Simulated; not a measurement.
**WS$_{2}$: single-point calculation**

The run: single-point calculation of WS$_{2}$ (3 atoms in the cell). Method and program: DFT r2SCAN, scalar-relativistic, plane waves, PAW, no spin polarisation.

The structure derives from a Materials Project entry. It belongs to a series of runs on one base structure; here: ratio of the length along z to the lengths across it x 0.92, volume and fractional coordinates fixed. Figures and captions count atoms from 1; the log counts them from 0 in places.

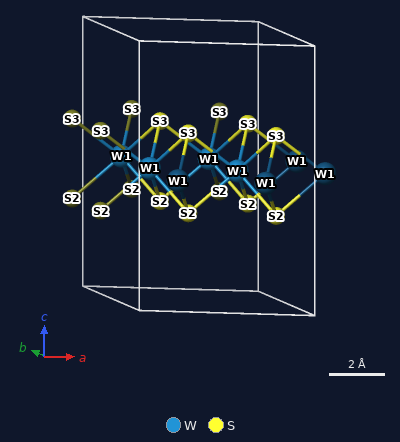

**Figure 1.** The input geometry (ball-and-stick view of the 2 × 2 repeat of the cell, with the vacuum cut short, seen slightly off an axis; neighbours outside the cell are drawn fainter; atoms are numbered from 1 in the order of the input). An atom can appear more than once, as a periodic image.

## Input file
```yaml
crystal:
  lattice:
    - [3.2732396973, 0.0, 0.0]
    - [-1.6366198487, 2.8347087306, 0.0]
    - [0.0, 0.0, 16.0340436147]
  atoms:
    - { symbol: W, position: [0.3333333333, 0.6666666667, 0.0] }
    - { symbol: S, position: [0.6666666667, 0.3333333333, 0.90799949] }
    - { symbol: S, position: [0.6666666667, 0.3333333333, 0.09200051] }
basis:
  ecutwfc: 500
kpoints:
  mp_grid: { grid: [12, 12, 2] }
hamiltonian:
  xc: r2scan
scf:
  occupations: { method: gaussian, width: 0.05 }
output:
  forces: true
  stress: true
  eigenvalues: true
  write_density: true
  write_potential: true
  elf: true
  volumetric_format: npy
```

Command:
```bash
dft run input.yaml --threads 1 --pin off --max-ram 2560MiB --backend cpu --events-out ev --progress --plain --runs-dir out
```

## The program's output
```
Engine: dft, x86_64-unknown-linux-gnu
Pseudopotentials: kind: paw
Pseudopotential: W, paw, valence charge 14, recommended cutoff 500 eV (meta_gga), W.paw
Pseudopotential: S, paw, valence charge 6, recommended cutoff 500 eV (meta_gga), S.paw
Functional definition: r2SCAN
  parameter k0 = 0.174
  parameter k1 = 0.065
  parameter a1 = 4.9479
  exchange = r2scan_x(k0 = k0, k1 = k1, a1 = a1)
  correlation = r2scan_c
Crystal: 3 atoms, lattice volume = 148.775 Å³
Basis set: ecut = 500 eV, 3701 PW (Γ), exchange–correlation on 96×96×480 points (64 copies of the dense FFT grid, shifted against one another)
Bands: 17, of which v1, the nominal top of the filled ones, is band 13 counted from 1 (12 counted from 0)
Symmetry: 12 space group operations
Space group: P-6m2 (ITA 187), of the structure as read, at distance tolerance 5.3e-5 Å
k-points: 38 of 288 (time reversal used)
Non-local potential: W, projectors of the file, l = 0: 3, l = 1: 2, l = 2: 2, l = 3: 1
Non-local potential: S, projectors of the file, l = 0: 2, l = 1: 2, l = 2: 2
PAW form: soft (Blöchl's): semilocal exchange-correlation on the pseudo side does not see the compensation charge
PAW frozen core: W, regenerated for the run's functional (the file was generated under x = pbe(κ = 0.804, μ = 0.2195149727645171), c = pbe(β = 0.06672455060314922))
PAW frozen core: S, regenerated for the run's functional (the file was generated under x = pbe(κ = 0.804, μ = 0.2195149727645171), c = pbe(β = 0.06672455060314922))
PAW one-centre angular grid: W, 590 points (default); XC on 160 Gauss nodes
PAW one-centre angular grid: S, 302 points (default); XC on 160 Gauss nodes
Initial density: superposition of atomic densities (neutral atoms: chi_scale 0, normalization atom), corrected by the library's trained network
Initial wavefunctions: pseudopotential atomic-orbital guess
Functional: x = r2scan, c = r2scan; τ floored in thin density (d = 2e-4 eV/Å³)
SCF iter   1: F=—  HF=-12211.400868 eV  |F-HF|=—  |Δ(HF+E_count)|=         —  Δρ=4.68e-3  dr2=2.58e-2  dr2_τ=8.25e-2  ethr=1.77e-3  ⟨swp⟩=9.0  Hψ=4544  notcnv=0
preconditioner: auto → none  [insulator: Δε(μ)=0.729 eV  Ē_g=9.147 eV  σ=0.050 eV  W_gap=1.00  n_scr=10 (ndim 8)  ℏωp=12.9 eV  f_vac=0.601  D(μ)=0.00/eV (n_scr^D=0)  ε∞_Penn≈3.0]
SCF iter   2: F=—  HF=-12211.471242 eV  |F-HF|=—  |Δ(HF+E_count)|=   7.04e-2  Δρ=3.85e-3  dr2=5.00e-2  dr2_τ=3.41e-3  ethr=9.92e-5  ⟨swp⟩=3.8  Hψ=1927  notcnv=0
SCF iter   3: F=—  HF=-12211.464627 eV  |F-HF|=—  |Δ(HF+E_count)|=   6.61e-3  Δρ=1.95e-3  dr2=3.39e-3  dr2_τ=3.85e-4  ethr=9.92e-5  ⟨swp⟩=2.6  Hψ=1096  notcnv=0
SCF iter   4: F=—  HF=-12211.467152 eV  |F-HF|=—  |Δ(HF+E_count)|=   2.53e-3  Δρ=5.08e-4  dr2=3.61e-4  dr2_τ=4.92e-5  ethr=1.31e-5  ⟨swp⟩=2.7  Hψ=1304  notcnv=0
SCF iter   5: F=—  HF=-12211.467329 eV  |F-HF|=—  |Δ(HF+E_count)|=   1.77e-4  Δρ=1.12e-4  dr2=3.26e-5  dr2_τ=1.34e-6  ethr=1.39e-6  ⟨swp⟩=2.6  Hψ=1182  notcnv=0
SCF iter   6: F=—  HF=-12211.467373 eV  |F-HF|=—  |Δ(HF+E_count)|=   4.39e-5  Δρ=2.71e-5  dr2=5.53e-7  dr2_τ=4.06e-8  ethr=1.26e-7  ⟨swp⟩=2.6  Hψ=1076  notcnv=0
SCF iter   7: F=-12211.467376 eV  HF=-12211.467376 eV  |F-HF|=3.98e-8  |Δ(HF+E_count)|=   2.46e-6  Δρ=5.46e-6  dr2=2.94e-8  dr2_τ=2.13e-9  ethr=3.85e-10  ⟨swp⟩=16.1  Hψ=6677  notcnv=0
SCF 1 converged in 7 iterations: F = -12211.467376 eV  dr2 = 2.94e-8
  greatest PAW one-centre occupation: 0.999 electrons in one spin orbital (limit 2), on the W atom at site 0 (counted from 0), in its partial waves of l = 0
WARN: The output density's exchange-correlation potential varies sharply where the density is thin. Do not read a vacuum level from v_tot or v_xc, or from such a field of the output density. On a cell that repeats whose density bears no net charge and no dipole along the vacuum's axis use v_es (v_loc + v_h of the components); under efield.dipole_correction with no amplitude use v_es + v_field, which holds any external_charges[].barrier, or the levels of the report's work_function block, which leave it out; under a non-zero efield.amplitude the vacuum is tilted and has no level; on a cell that repeats and bears such a dipole with no correction it is tilted too, and efield.dipole_correction with no amplitude gives each side of its ramp a level where efield: is served; in a cell that repeats whose density bears a net charge (total_charge, or a fill off its count) it is curved and has none; of a slab under crystal.periodic whose density bears no net charge use v_es, which has a level on each side, short of where the two are joined; of another it falls or rises all the way out and has none; of a slab beside external_charges read slab_vacuum_level instead, which it has where they leave it neutral. The grid or the basis barely resolves most such structure, and the values can differ between equally converged runs; as a rule a tighter scf.convergence.dr2_threshold does not remove it. Where the density itself ripples (under the LDA too) a higher basis.ecutwfc lessens it. The files hold the spikes' plane waves up to the density's cutoff. Files: v_tot_of_output_density and the like, and their columns of v_z.tsv (output.write_potential); v_xc_of_output_density and the like, and their columns of v_comp_z.tsv (output.write_potential_components). Measured: with its Gaussian average of σ = 0.25 Å subtracted twice, the exchange-correlation potential is over 0.1 eV at 2105 of the grid points where the equally averaged density (valence and model cores) is under 1e-3 e/Å³, and 2.98 eV at the most among them, at an averaged density of 2.1e-8 e/Å³. The input density's (outcome.potential() and, of a run that writes arrays, v_tot and v_xc) is over 0.1 eV, so measured, at 874 points of its own thin density, 0.285 eV at the most. See output.write_potential in the manual, Limitations
SCF converged after 7 iterations
Free energy (F): -12211.467376 eV
Harris-Foulkes:  -12211.467376 eV  (|F-HF|=3.98e-8)
Internal energy: -12211.467376 eV  (E = F + TS)
E sigma→0 (E₀):  -12211.467376 eV
Fermi energy:    0.932917 eV
--- Per-component energies (eV) ---
  E_band       = -490.969257
  E_kinetic    = 666.322215
  E_local      = -11152.226108  (includes V_loc(G=0)·N_el)
  E_nonlocal   = 57.834034
  E_hartree    = 5253.958953
  E_xc         = -432.927872
  E_vxc        = -449.723192  (∫ρ·V_xc dr)
  E_paw        = -9812.253819  (= ΣΔE_a)
  E_vpaw       = -143.639921  (= ΣTr[D̂ρ^β])
  E_aug_tail   = -0.000049  (compensation charges beyond the density's cutoff)
  E_vtau       = 22.544784  (kinetic-family band-sum trace: ∫τ·v_τ [+ j·A + Jᵃ·Aᵃ] dr)
  E_ewald      = 3208.632754
  E_core_change = -0.807482  (= ΣΔE_core)
  E_smearing   = -0.000000  (= −TS)
  E_closure    = 0.000000  (closes the sum)
  Σ components = -12211.467376   (vs F -12211.467376, Δ=0.00e0)
--- Forces (eV/Å), atoms counted from 1 ---
  atom   1  W      0.00000000     0.00000000     0.00000000
  atom   2  S      0.00000000    -0.00000000    -1.18906582
  atom   3  S      0.00000000    -0.00000000     1.18906582
  max |Σ_I F_I| component: 2.31e-18 eV/Å
--- Stress (GPa, compression-positive) ---
       -1.789169       0.000000       0.000000
        0.000000      -1.789169       0.000000
        0.000000       0.000000       3.777751
  P = ⅓ Tr σ = 0.0665 GPa (0.665 kbar)
--- Band table (eV; the first three rows and the last of 38) ---
  k-point 0: bands = ["-75.9318", "-39.5210", "-39.4780", "-39.4780", "-15.4800", "-13.4343", "-6.3911", "-3.5864", "-3.5864", "-2.2137", "-2.2137", "-1.6680", "0.5529", "2.9070", "2.9070", "3.3389", "3.3389"]
  k-point 1: bands = ["-75.9319", "-39.5211", "-39.4781", "-39.4781", "-15.4800", "-13.4343", "-6.3911", "-3.5864", "-3.5864", "-2.2137", "-2.2137", "-1.6680", "0.5529", "2.9070", "2.9070", "3.3389", "3.3389"]
  k-point 2: bands = ["-75.9310", "-39.5175", "-39.4970", "-39.4824", "-15.3713", "-13.4057", "-6.2709", "-3.8427", "-3.4787", "-2.6496", "-2.3764", "-1.3848", "0.4256", "2.8422", "3.1306", "3.1480", "3.2248"]
  k-point 37: bands = ["-75.9174", "-39.6890", "-39.6527", "-39.4620", "-13.2778", "-12.8305", "-5.9470", "-5.5446", "-4.6531", "-4.1438", "-3.2035", "-2.0750", "-0.1343", "1.3152", "4.0689", "4.2635", "5.6015"]
```

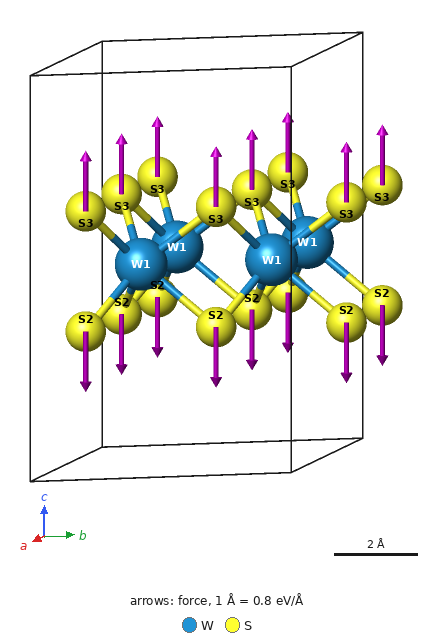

**Figure 2.** Forces on the atoms as pink arrows (ball-and-stick view of the 2 × 2 repeat of the cell, with the vacuum cut short, seen slightly off an axis; bonded neighbours outside the cell are drawn too; atoms are numbered from 1 in the order of the input). The largest act on S2, S3 (1.19 eV/Å). The geometry is not a stationary point of this energy.

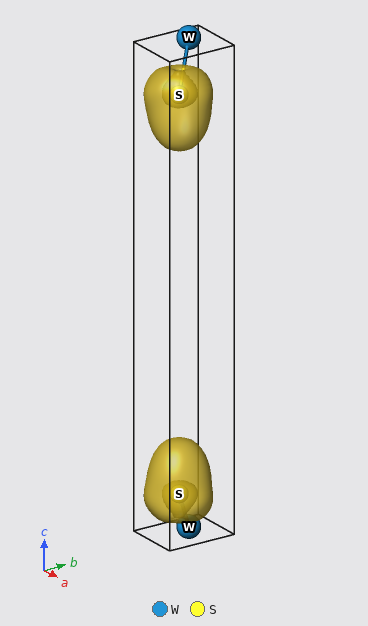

**Figure 3.** Isosurface of the ELF at 0.7 (yellow), seen slightly off an axis. Only the valence region is drawn (cores and ρ < 0.01 e/Å³ removed). Sticks mark near contacts. The outline is the cell set on symmetry axes. Values along the shortest contacts: W–S (2.40 Å): the ELF is about 0.50 at the midpoint. The fields are those of the smooth PAW valence density.

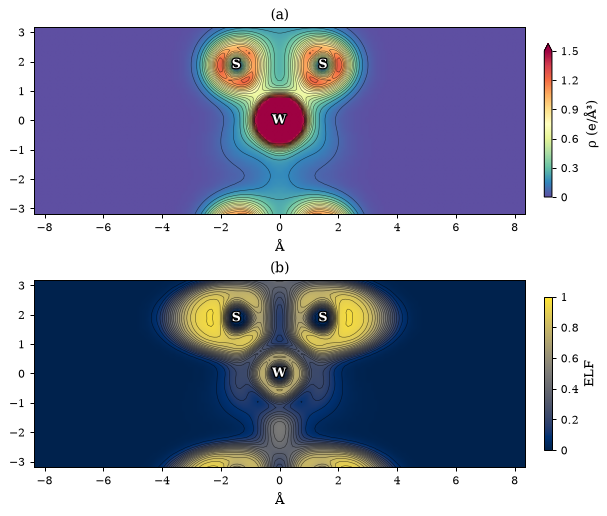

**Figure 4.** (a) valence pseudo-density; (b) ELF on the (110) plane of the conventional cell. The section cuts through W and S sites. W–S (2.40 Å): ρ is about 0.65 e/Å³ halfway; the ELF is about 0.50 at the midpoint. The density dies away to nearly zero in the voids. The strong features right at W lie inside the PAW spheres (semicore, d or f shells) and say nothing about bonding.

## Summary

| quantity | value |
| --- | --- |
| outcome | converged |
| space group (tolerance 0.01 Å) | P-6m2 (187) |
| electrons treated | 26 |
| free energy | −12211.4674 eV |
| Fermi energy | 0.933 eV |
| gap on the k-point mesh | 0.76 eV |
| pressure | 0.07 GPa |
| largest force (length of the vector) | 1.189 eV/Å |
| hardware | 1 thread of Intel Xeon @ 2.50GHz (Skylake/Cascade Lake), 189 GiB of memory available, shared host |
| wall time | 38 s |
| peak memory | 0.65 GiB |

## Notes

Warnings of the run: the exchange-correlation potential is rough where the density is thin. Spin–orbit coupling is left out, which matters for W.
